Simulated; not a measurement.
## Single-point calculation, with input and output: Ta27PN26 (charge −1) (part 1 of 3)

The run: single-point calculation of Ta27PN26 (defect cell, 54 atoms in the cell, total charge −1). Method and program: DFT PBE, scalar-relativistic, plane waves, PAW, spin-polarised.

The structure derives from an entry of the Crystallography Open Database.

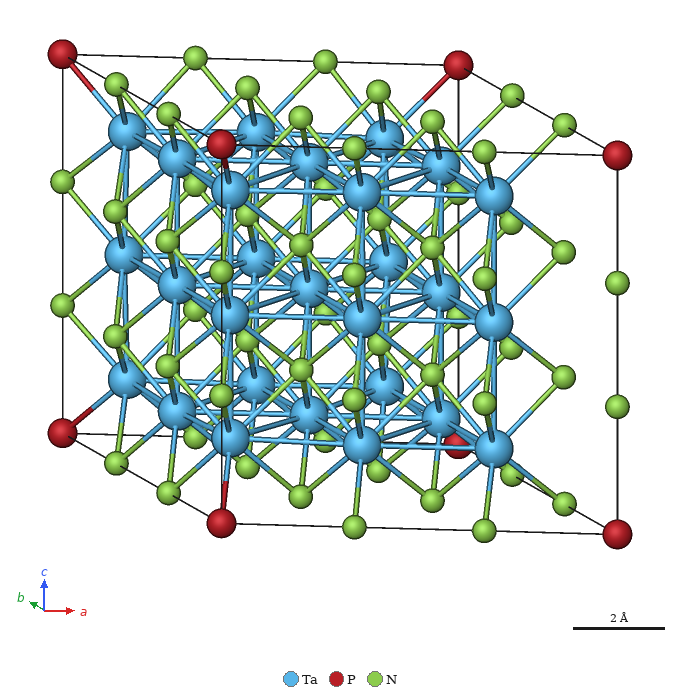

**Figure 1.** The structure (ball-and-stick view of the cell of the calculation, seen slightly off an axis). Near neighbours in the crystal (not all of them lie inside the picture): Ta has 5 N at 2.19 to 2.28 Å, 1 P at 2.33 Å and 8 Ta at 2.83 to 3.08 Å; Ta has 6 N at 2.20 to 2.23 Å and 8 Ta at 2.83 to 2.94 Å; P has 6 Ta at 2.33 Å; N has 6 Ta at 2.19 to 2.28 Å.

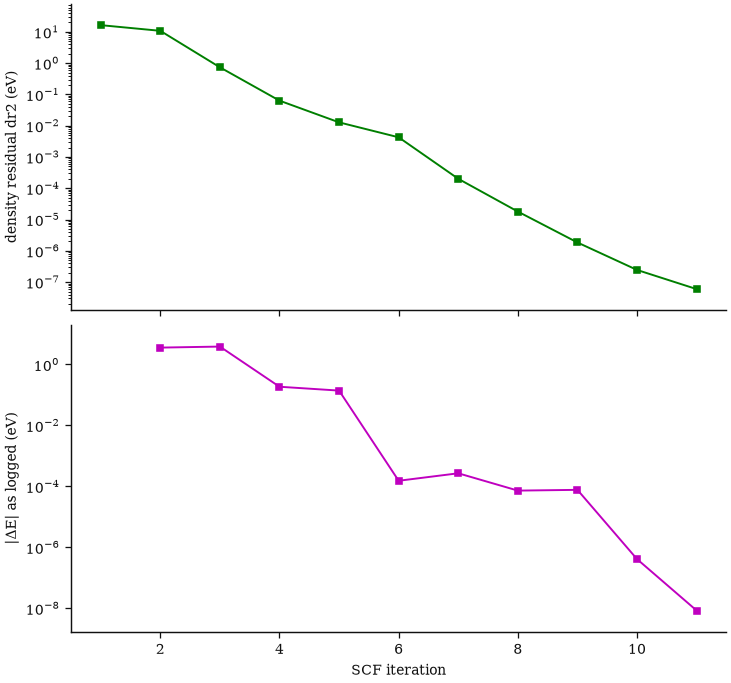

**Figure 2.** Convergence of the self-consistent field: density residual dr2 and size of the energy change against the SCF iteration. The residual falls at every step.

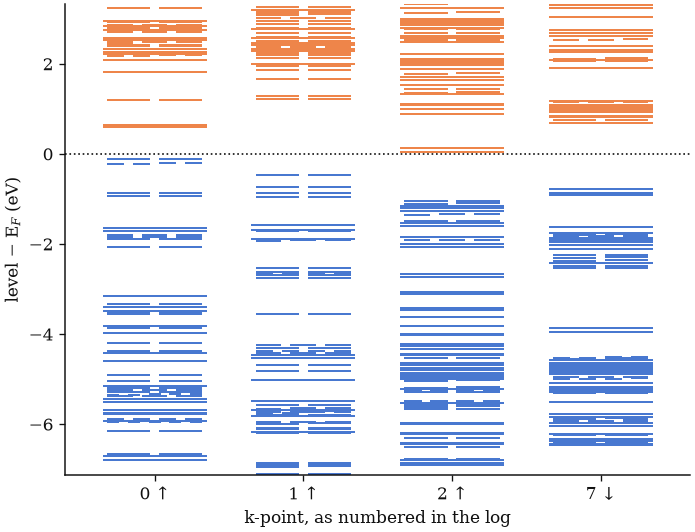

**Figure 3.** Kohn–Sham levels near the Fermi level (dotted) at the few k-points that the log prints; levels within 0.02 eV of each other stand side by side. The system is metallic on the full mesh.

The input and output of the run follow.

Input file:
```yaml
crystal:
  lattice:
    - [8.814, 0.0, 0.0]
    - [-4.407, 7.633148, 0.0]
    - [0.0, 0.0, 8.649]
  atoms:
    - { symbol: Ta, position: [0.1165417046, 0.2332731546, 0.1733679149], spin: 0.2 }
    - { symbol: Ta, position: [0.1106392138, 0.2214693396, 0.5003673691] }
    - { symbol: Ta, position: [0.1165341104, 0.2332650982, 0.8273590737], spin: 0.2 }
    - { symbol: Ta, position: [0.1110756054, 0.5555858991, 0.1671683641] }
    - { symbol: Ta, position: [0.1108547833, 0.5554767965, 0.5003676349] }
    - { symbol: Ta, position: [0.1110689384, 0.555592913, 0.8335627348] }
    - { symbol: Ta, position: [0.1165392829, 0.8833683024, 0.1733694251], spin: 0.2 }
    - { symbol: Ta, position: [0.1106404912, 0.8892682744, 0.5003791565] }
    - { symbol: Ta, position: [0.1165380339, 0.8833703039, 0.8273635089], spin: 0.2 }
    - { symbol: Ta, position: [0.4444808627, 0.2222896139, 0.1668130552] }
    - { symbol: Ta, position: [0.445226316, 0.2226594959, 0.5003689873] }
    - { symbol: Ta, position: [0.444462353, 0.2222749539, 0.8339203284] }
    - { symbol: Ta, position: [0.4443270113, 0.5555947696, 0.1671684847] }
    - { symbol: Ta, position: [0.444430408, 0.5554768755, 0.500366939] }
    - { symbol: Ta, position: [0.4443233217, 0.5555896708, 0.8335613093] }
    - { symbol: Ta, position: [0.4443325986, 0.8888351644, 0.1671672111] }
    - { symbol: Ta, position: [0.4444341252, 0.8890551861, 0.5003683937] }
    - { symbol: Ta, position: [0.4443143985, 0.8888374003, 0.8335622408] }
    - { symbol: Ta, position: [0.7776232764, 0.2222855956, 0.166811441] }
    - { symbol: Ta, position: [0.7772466408, 0.2226623911, 0.5003676116] }
    - { symbol: Ta, position: [0.7776204765, 0.2222854503, 0.8339197663] }
    - { symbol: Ta, position: [0.7776210481, 0.5554385719, 0.166812696] }
    - { symbol: Ta, position: [0.7772488794, 0.5546842734, 0.5003680247] }
    - { symbol: Ta, position: [0.7776307638, 0.5554467221, 0.833919371] }
    - { symbol: Ta, position: [0.7666287984, 0.8833625054, 0.1733659314], spin: 0.2 }
    - { symbol: Ta, position: [0.7784381537, 0.8892634707, 0.5003616866] }
    - { symbol: Ta, position: [0.7666331607, 0.8833629195, 0.8273611592], spin: 0.2 }
    - { symbol: P, position: [-0.0001091578, -7.2742e-06, 0.0003656751], spin: 0.2 }
    - { symbol: "N", position: [-8.15801e-05, -1.558e-06, 0.3372119142] }
    - { symbol: "N", position: [-9.1535e-05, 6.7135e-06, 0.6635169243] }
    - { symbol: "N", position: [0.0013801226, 0.3366157818, 0.0003701481] }
    - { symbol: "N", position: [-0.0016369981, 0.3343990291, 0.3356045451] }
    - { symbol: "N", position: [-0.0016327551, 0.3344061859, 0.6651244719] }
    - { symbol: "N", position: [0.0013778684, 0.664857255, 0.000351662] }
    - { symbol: "N", position: [-0.0016299816, 0.6640586392, 0.3356062768] }
    - { symbol: "N", position: [-0.0016360869, 0.6640552328, 0.6651299306] }
    - { symbol: "N", position: [0.3350440593, -0.0014763072, 0.0003707633] }
    - { symbol: "N", position: [0.33585195, 0.0015426731, 0.3356013852] }
    - { symbol: "N", position: [0.3358564102, 0.0015444713, 0.6651261593] }
    - { symbol: "N", position: [0.3350412391, 0.3366170297, 0.0003571938] }
    - { symbol: "N", position: [0.3358543858, 0.3344091026, 0.3356072742] }
    - { symbol: "N", position: [0.3358515711, 0.3344054158, 0.6651288544] }
    - { symbol: "N", position: [0.3332331535, 0.6666660593, 0.0003679579] }
    - { symbol: "N", position: [0.3332365575, 0.6666685444, 0.3346187558] }
    - { symbol: "N", position: [0.3332359539, 0.6666688164, 0.666109266] }
    - { symbol: "N", position: [0.6632855099, -0.0014775038, 0.0003548748] }
    - { symbol: "N", position: [0.6655105896, 0.0015480982, 0.3356099112] }
    - { symbol: "N", position: [0.6655069207, 0.0015431536, 0.6651283645] }
    - { symbol: "N", position: [0.6665690067, 0.3333332121, 0.0003659929] }
    - { symbol: "N", position: [0.6665749712, 0.3333371358, 0.3328492966] }
    - { symbol: "N", position: [0.6665730477, 0.3333375494, 0.6678810546] }
    - { symbol: "N", position: [0.6632801613, 0.664852454, 0.0003647011] }
    - { symbol: "N", position: [0.6655025688, 0.6640539295, 0.3356032606] }
    - { symbol: "N", position: [0.6655046065, 0.6640604169, 0.665120746] }
magnetization:
  spin_polarized: true
total_charge: -1
basis:
  ecutwfc: 420
  fft_grid_basis: typed
kpoints:
  mp_grid: { grid: [3, 3, 2] }
hamiltonian:
  xc: pbe
  pseudopotentials: { kind: paw }
scf:
  occupations: { method: gaussian, width: 0.05 }
output:
  forces: true
  stress: false
  eigenvalues: true
  bader: true
  write_density: true
  volumetric_format: npy
  populations: true
```

Run as:
```bash
dft run input.yaml --threads 8 --pin off --max-ram 16384MiB --backend cpu --events-out ev --progress --plain --runs-dir out
```

Log:
```
Warning: the atoms were moved onto the symmetric positions of the space group found under crystal.symmetry.tolerance 1.0e-5 (fractional; no operation is sought that the atoms, as they stand in a round, miss by more than twice it, and no atom is moved by as much as it), and the run uses the moved positions. Before a round's move an operation carried an atom to 1.72e-4 Å from where it should land, the largest such distance. Atom 28 (counting from 0) moved farthest, by 8.60e-5 Å; the longest move in fractions of the cell, of whichever atom, is 0.97 of the tolerance, in 1 round. To run the atoms as typed, lower crystal.symmetry.tolerance until the operations that they miss are no longer found, or set crystal.symmetry.detect: false (a key that needs symmetry detection or time reversal refuses this as the deck is read). The positions used, in the order of the run's atom list: position: [0.11654049375, 0.23327106218611116, 0.17336867]; position: [0.1106398525, 0.2214697728361111, 0.5003732627999999]; position: [0.11653607215, 0.23326540873611107, 0.8273612912999999]; position: [0.1110756054, 0.555586797336111, 0.1671683641]; position: [0.1108547833, 0.5554763862861111, 0.5003676349]; position: [0.1110689384, 0.5555834638361111, 0.8335627348]; position: [0.11654049375, 0.8833674208361111, 0.17336867]; position: [0.1106398525, 0.8892680689361111, 0.5003732627999999]; position: [0.11653607215, 0.8833686526861111, 0.8273612912999999]; position: [0.4444808627, 0.22228942598611112, 0.1668130552]; position: [0.445226316, 0.22266215263611114, 0.5003689873]; position: [0.444462353, 0.22228017113611112, 0.8339203284]; position: [0.44432980495, 0.5555950965361112, 0.1671678479]; position: [0.4444322666, 0.5554769019361111, 0.50036766635]; position: [0.4443188601, 0.555582329136111, 0.83356177505]; position: [0.44432980495, 0.8888326976861112, 0.1671678479]; position: [0.4444322666, 0.8890533539361111, 0.50036766635]; position: [0.4443188601, 0.8888345202361111, 0.83356177505]; position: [0.7776221622499999, 0.22228303053611112, 0.16681206850000002]; position: [0.7772477601000001, 0.2226624931861111, 0.50036781815]; position: [0.77762562015, 0.2222837406361111, 0.83391956865]; position: [0.7776221622499999, 0.5554371209861111, 0.16681206850000002]; position: [0.7772477601000001, 0.5546832561861111, 0.50036781815]; position: [0.77762562015, 0.5554398687861111, 0.83391956865]; position: [0.7666287984, 0.8833633938361111, 0.1733659314]; position: [0.7784381537, 0.8892680714861111, 0.5003616866]; position: [0.7666331607, 0.8833655749861111, 0.8273611592]; position: [-0.0001091578, -5.584263888853053e-6, 0.0003656751]; position: [-8.15801e-5, 8.204586111115321e-6, 0.3372119142]; position: [-9.1535e-5, 3.227136111070985e-6, 0.6635169243]; position: [0.0013789955, 0.3366171922361111, 0.00036090505]; position: [-0.0016334898500000494, 0.3344041987861111, 0.33560541094999996]; position: [-0.001634421000000003, 0.33440642773611107, 0.66512720125]; position: [0.0013789955, 0.664859792536111, 0.00036090505]; position: [-0.0016334898499999505, 0.6640603006361111, 0.33560541094999996]; position: [-0.001634420999999997, 0.6640571405361111, 0.66512720125]; position: [0.3350426492, -0.0014770542638888747, 0.00036397855]; position: [0.33585316789999997, 0.00154297278611111, 0.3356043297]; position: [0.33585399065, 0.0015443079361111343, 0.66512750685]; position: [0.3350426492, 0.33661769273611114, 0.00036397855]; position: [0.33585316789999997, 0.33440818438611114, 0.3356043297]; position: [0.33585399065, 0.3344076719861111, 0.66512750685]; position: [0.3332331535, 0.666665571386111, 0.0003679579]; position: [0.3332365575, 0.6666672733861111, 0.3346187558]; position: [0.3332359539, 0.6666669715861111, 0.666109266]; position: [0.6632828356, -0.001475903613888896, 0.00035978795]; position: [0.6655065792, 0.0015473633861111467, 0.33560658590000003]; position: [0.6655057635999999, 0.0015426662361111368, 0.66512455525]; position: [0.6665690067, 0.3333334979861111, 0.0003659929]; position: [0.6665749712, 0.3333364802361111, 0.3328492966]; position: [0.6665730477, 0.33333551848611115, 0.6678810546]; position: [0.6632828356, 0.6648567284861111, 0.00035978795]; position: [0.6655065792, 0.6640572050861111, 0.33560658590000003]; position: [0.6655057635999999, 0.6640610866361111, 0.66512455525]; The lattice was moved too: crystal.lattice keeps the space group found at crystal.symmetry.tolerance 1.0e-5 only nearly: the operation that it misses by the most changes a squared length by the fraction 2.07e-8. The run uses the lattice that is a stretch of the typed one, with no rotation, onto the one that keeps every operation to a double's rounding (on a very oblique basis the stretch itself rounds by more); the deck's lattice vector that moved farthest moved by 4.55e-8 Å. To run the lattice as typed, set crystal.symmetry.tolerance under 2.06e-8, the least fraction by which an operation that the lattice misses changes a squared length (the same key also sets how far an atom may lie from its image, so lowering it can lose operations that the atoms keep only within it), or set crystal.symmetry.detect: false, as for the atoms. crystal.lattice made exact, in Å and degrees: [[8.81400003942319, -2.276098953708391e-8, 0.0], [-4.407000039423191, 7.633147977239011, 0.0], [0.0, 0.0, 8.649]]. Pasted over the deck's crystal.lattice, beside positions in fractional coordinates, it runs the same cell (given as lengths and angles, that cell in the form's own orientation, a rigid turn of the misfit's size from the one run here, for which a checkpoint.post_process_only pass over this run's state can be refused: where this run relaxes nothing, give such a pass this deck's own crystal.lattice, as typed; behind a relaxation, as crystal.lattice, the state's own cell, identity.cell in its checkpoint.json), and a matrix so pasted ends this notice, except on a very skew basis of the lattice, where the rounding of the pasted numbers themselves can read as a misfit: the cell is then moved again, and that move is told again. The lattice as run is in this notice's lattice.as_run_ang field (Run.prep()["deck_notices"] in Python, the deck_notice line of an events file, deck_notices of dft run --dry-run=json, or deck_notices in record.json in the deck's checkpoint.write directory).
Warning: at least one further symmetry operation maps every atom of the structure, as the run holds it, onto an atom to within 2.08e-5 (fractional), and is not used: no operation is sought that the atoms, as the run holds them, miss by more than 2.00e-5, twice crystal.symmetry.tolerance (1.0e-5). The run uses 2 unitary operations. The run imposes no operation that its atoms and lattice do not hold. Figures that only the operations left out would make equal are not made equal, and some can differ by far more than the structure misses those operations by: interpolated phonon frequencies and what the tetrahedron methods give by atom among them (crystal.symmetry.tolerance lists what is known). If the more symmetric structure is meant (of a frozen-density pass: in the run whose state it reads), write the positions to more decimals or symmetrise them. If the atoms are displaced on purpose, the operation is rightly left out
Engine: dft, x86_64-unknown-linux-gnu
Pseudopotentials: kind: paw
Pseudopotential: Ta, paw, valence charge 13, recommended cutoff 420 eV (normal), Ta.paw
Pseudopotential: P, paw, valence charge 5, recommended cutoff 420 eV (normal), P.paw
Pseudopotential: N, paw, valence charge 5, recommended cutoff 420 eV (normal), N.paw
Functional definition: PBE
  parameter kappa = 0.804
  parameter beta = 0.06672455060314922
  exchange = pbe_x(kappa = kappa, mu = beta*pi^2/3)
  correlation = pbe_c(beta = beta)
Crystal: 54 atoms, lattice volume = 581.892 Å³
Basis set: ecut = 420 eV, 11435 PW (Γ), exchange–correlation on 120×120×120 points (8 copies of the dense FFT grid, shifted against one another)
Bands: 299, of which v1, the nominal top of the filled ones, is band 244 counted from 1 (243 counted from 0)
Symmetry: 2 space group operations
Space group: Cm (ITA 8), of the structure as read, at distance tolerance 8.3e-5 Å
Magnetic group: BNS 8.32 (UNI 39), of the structure as read, at distance tolerance 8.3e-5 Å
```

The run behind this (54 atoms in its input) took 2.3 min of wall time on 8 threads of Intel Xeon Gold 6455B (Sapphire Rapids), with a peak memory of 6.8 GiB. The host was shared, and the program was a development build.
